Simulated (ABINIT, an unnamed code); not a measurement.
# Quasiparticle gap of Sr2GaSbO6 (I4/m) in ABINIT, part 3 of 3

Wanted: ground state, empty states, screening and self-energy for Sr2GaSbO6 (I4/m).

ABINIT 10.8.3; LDA and many-body steps on it, plane waves. Known limits of the many-body steps: not at the basis limit; no spin-orbit coupling; coarse k mesh.

So far. Step 4 (Empty states on the mesh, 2×2×2 mesh, 280 bands): On this mesh the gap is 1.186 eV. Step 5 (Screening, 2×2×2 mesh, 256 bands, screening to 176.9 eV): Local fields lower ε∞ by 9 %. On a Γ-centred mesh this coarse the value itself is usually too large, while a short band sum pulls it down.

### 6. Self-energy, 2×2×2 mesh, 256 bands, screening to 176.9 eV

The self-energy is evaluated for the states that the input lists, and the levels follow from it, in one-shot runs by the linearised quasiparticle equation.

This step: G0W0 on LDA, plane waves, norm-conserving pseudopotentials.

Contents of run.abi:

```
acell 3*1.0 Angstrom
rprim 
  -2.797294000000 2.797294000000 4.052986000000
  2.797294000000 -2.797294000000 4.052986000000
  2.797294000000 2.797294000000 -4.052986000000
ntypat 4
znucl 38 31 51 8
natom 10
typat 1 1 2 3 4 4 4 4 4 4
xred 
  0.750000000000 0.250000000000 0.500000000000
  0.250000000000 0.750000000000 0.500000000000
  0.000000000000 0.000000000000 0.000000000000
  0.500000000000 0.500000000000 0.000000000000
  0.791948000000 0.708613000000 0.500561000000
  0.291387000000 0.791948000000 0.083333333333
  0.708613000000 0.208052000000 0.916666666667
  0.208052000000 0.291387000000 0.499439000000
  0.747908000000 0.747908000000 0.000000000000
  0.252092000000 0.252092000000 0.000000000000
pp_dirpath "pseudos"
pseudos "Sr.upf, Ga.upf, Sb.upf, O.upf"
ecut 45
ngkpt 2 2 2
nshiftk 1
shiftk 0 0 0
kptopt 1
chksymbreak 0
istwfk *1
occopt 1
irdwfk 1
optdriver 4
nband 256
gwcalctyp 0
ecutsigx 45
symsigma 1
nkptgw 1
kptgw 
  0.0000000000 0.0000000000 0.0000000000
bdgw 
  49 52
ecuteps 6.5
irdscr 1
ppmodel 1
indata_prefix "in"
outdata_prefix "out"
tmpdata_prefix "tmp"
```

The run is started by

```sh
$ OMP_NUM_THREADS=1 mpirun -n 16 abinit run.abi > log
```

Numbers of over 12 decimals in the logs are rounded to 6 here.

Log:

```text
.Version 10.8.3 of ABINIT. v10.8.2 released Aug 2026.

 Symmetries : space group I4/m (# 87); Bravais tI (body-center tetrag.)
[... echo of the input left out ...]
== DATASET  1 ==================================================================
-   mpi_nproc: 16, omp_nthreads: 1 (-1 if OMP is not activated)

--- !DatasetInfo
iteration_state: {dtset: 1, }
dimensions: {natom: 10, nkpt: 4, mband: 256, nsppol: 1, nspinor: 1, nspden: 1, mpw: 12386, }
cutoff_energies: {ecut:  45.0, pawecutdg:  -1.0, }
electrons: {nelect:   1.00000000E+02, charge:   0.00000000E+00, occopt:   1.00000000E+00, tsmear:   1.00000000E-02, }

 SIGMA: Calculation of the GW corrections

 Based on a program developped by R.W. Godby, V. Olevano, G. Onida, and L. Reining.
 Incorporated in ABINIT by V. Olevano, G.-M. Rignanese, and M. Torrent.
.Using double precision arithmetic ; gwpc =  8

[... cell and pseudopotentials left out ...]
--------------------------------------------------------------------------------

 ==== K-mesh for the wavefunctions ====
 Number of points in the irreducible wedge :     4
[... list of points left out ...]
 Together with  8 symmetry operations and time-reversal symmetry
 yields     8 points in the full Brillouin Zone.

 ==== Q-mesh for screening function ====
 Number of points in the irreducible wedge :     4
[... list of points left out ...]
 Together with  8 symmetry operations and time-reversal symmetry
 yields     8 points in the full Brillouin Zone.

 vcoul_init : cutoff-mode = AUXILIARY_FUNCTION
 q-points for optical limit:   1
     1)      0.000010    0.000020    0.000030
 setmesh: FFT mesh size selected  =   120x  120x  120
          total number of points  =      1728000

 Number of electrons calculated from density =  100.0000; Expected =  100.0000
 average of density, n =  0.116813
 r_s =    1.2690
 omega_plasma =   32.9687 [eV]

 === KS Band Gaps ===
  >>>> For spin  1
   Minimum direct gap =   1.1864 [eV], located at k-point      :   0.0000  0.0000  0.0000
   Fundamental gap    =   1.1864 [eV], Top of valence bands at :   0.0000  0.0000  0.0000
                                       Bottom of conduction at :   0.0000  0.0000  0.0000
 SIGMA fundamental parameters:
 PLASMON POLE MODEL  1
 number of plane-waves for SigmaX                12327
 number of plane-waves for SigmaC and W            661
 number of plane-waves for wavefunctions         12327
 number of bands                                   256
 number of independent spin polarizations            1
 number of spinorial components                      1
 number of k-points in IBZ                           4
 number of q-points in IBZ                           4
 number of symmetry operations                       8
 number of k-points in BZ                            8
 number of q-points in BZ                            8
 number of frequencies for dSigma/dE                 9
 frequency step for dSigma/dE [eV]                0.25
 number of omega for Sigma on real axis              0
 max omega for Sigma on real axis  [eV]           0.00
 zcut for avoiding poles [eV]                     0.10

 EPSILON^-1 parameters (SCR file):
 dimension of the eps^-1 matrix on file            661
 dimension of the eps^-1 matrix used               661
 number of plane-waves for wavefunctions         12327
 number of bands                                   256
 number of q-points in IBZ                           4
 number of frequencies                               2
 number of real frequencies                          1
 number of imag frequencies                          1

 matrix elements of self-energy operator (all in [eV])

 Perturbative Calculation

--- !SelfEnergy_ee
iteration_state: {dtset: 1, }
kpoint     : [   0.000,    0.000,    0.000, ]
spin       : 1
KS_gap     :    1.186
QP_gap     :    2.748
Delta_QP_KS:    1.562
data: !SigmaeeData |
     Band     E0 <VxcDFT>   SigX SigC(E0)      Z dSigC/dE  Sig(E)    E-E0       E
       49   6.228 -19.734 -24.837   4.877   0.787  -0.271 -19.912  -0.177   6.051
       50   6.228 -19.734 -24.837   4.877   0.787  -0.271 -19.912  -0.177   6.051
       51   7.415 -18.274 -14.808  -1.773   0.818  -0.223 -16.890   1.384   8.799
       52  11.651 -10.837  -5.300  -3.873   0.862  -0.160  -9.403   1.434  13.085

== END DATASET(S) ==============================================================
================================================================================

 -outvars: echo values of variables after computation  --------
           etotal      0.0000000000E+00
            nband         256
             nkpt           4
          spgroup          87
 [... the other variables as echoed above ...]

 Calculation completed.
```

Numbers from this step:

```yaml
g0w0_gap_on_the_points_computed: 2.748 eV
starting_gap_on_the_mesh: 1.186 eV
k_of_the_valence_top: 0, 0, 0
k_of_the_conduction_bottom: 0, 0, 0
z_at_the_valence_top: 0.787
z_at_the_conduction_bottom: 0.818
least_direct_g0w0_gap_on_the_computed_points: 2.748 eV
```

The gap on the mesh goes from 1.19 eV to 2.75 eV, a correction of +1.56 eV.

Limits: finite bands, cutoff and mesh; no spin-orbit coupling; coarse k mesh. v1 is the top filled band, c1 the lowest empty one. The levels before and after the correction (eV, zero at the valence-band top of each column):

|  | conduction bottom | valence top |
| --- | --- | --- |
| Kohn-Sham | 1.19 | 0.00 |
| G0W0 | 2.75 | 0.00 |

|  | level | energy (eV) |
| --- | --- | --- |
| Kohn-Sham | Γ v2-v1 | 0.000 |
| Kohn-Sham | Γ c1 | 1.186 |
| Kohn-Sham | Γ c2 | 5.423 |
| G0W0 | Γ v2-v1 | 0.000 |
| G0W0 | Γ c1 | 2.748 |
| G0W0 | Γ c2 | 7.034 |

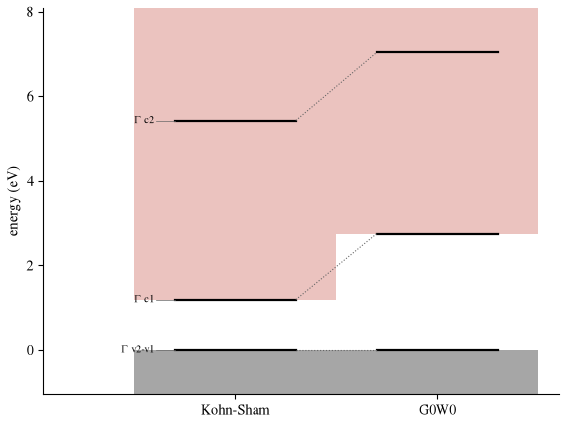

Levels before and after the correction. Shaded: valence and conduction bands.

### 8. Summary of results

```yaml
lda_gap: 1.18 eV, indirect (only 3 meV under the direct gap)
g0w0_gap_on_the_mesh: 2.75 eV
gw_settings: 2×2×2 mesh, 256 bands, screening to 176.9 eV, Godby-Needs plasmon pole
known_limits: not at the basis limit; no spin-orbit coupling; coarse k mesh
```

In words: G0W0 moves the gap on the mesh from 1.19 eV to 2.75 eV (+1.56 eV), with Z of 0.79 and 0.82 at the edges. Local fields lower the RPA ε∞ on this mesh from 6.72 to 6.15; a Γ-centred mesh this coarse tends to raise both, most where the direct gap is narrow, while a short band sum lowers them. Only 1 of the mesh's irreducible points was corrected, so a valley elsewhere could overtake. The dearest step here is «screening». Bands and cutoff are finite, so the gap is not at the basis limit. The miss can reach some tenths of an eV and take either sign; the mesh is an error of its own. In the G0W0 run levels were corrected at 1 k point alone, so a gap called «on the mesh» is the least over those, and an edge elsewhere would be missed. The 2×2×2 mesh is coarse for this cell, which bears on the long-range parts of exchange and screening. The many-body steps are scalar-relativistic: spin-orbit coupling is not in them.

[Paths, hosts, dates, memory and timing lines, banners, echoed tables and standing remarks are left out of the program output.]

[Logs are printed without paths, hosts, clocks, repeated set-up lines and the standing remarks that a program may print on its own settings, such as how far it seeks lower states.]

[Runs of the session that timed out or met a known fault of the program may be left out.]

[Hosts, paths, dates, database ids (printed as entryN), source tags and the programs' standing remarks are cut or masked in the printed files.]

[G0W0 gaps are taken among the corrected bands and points alone; a level outside them can change the order at an edge.]

[Where the unnamed code stands beside ABINIT at settings called matched, ABINIT's density can come from a denser mesh and the files from another edition; pairs whose starting gaps differed by over 0.03 eV were left out, so agreement reads better than it is.]
